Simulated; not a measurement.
# Quasi-harmonic free energies of Rh

Rhodium (Rh), cubic, space group Fm3̄m (No. 225). Phonons at six volumes (PBEsol) give the vibrational free energy that is added to the static energy. Triangles mark the minima; the curves are shifted so that they don't overlap.

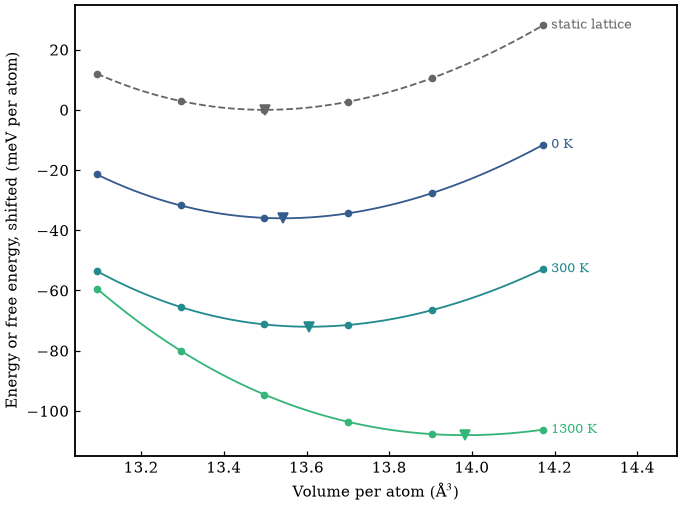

Zero-point vibrations alone move the best volume from 13.50 to 13.54 Å³ per atom, by 0.32 %. At 1300 K the minimum lies at 13.98 Å³, 3.3 % above that at 0 K. Where phonons soften on expansion, a larger volume gains entropy, and with temperature that outweighs the elastic cost.

Values given without a source come from calculations.

Cost of the run (DFPT phonons, PBEsol, Rh, 1 atom, k-mesh 20×20×20, cutoff 420 eV, q-mesh 4×4×4): 2.5 min of wall time on 4 threads of Arm Neoverse V1, shared host.
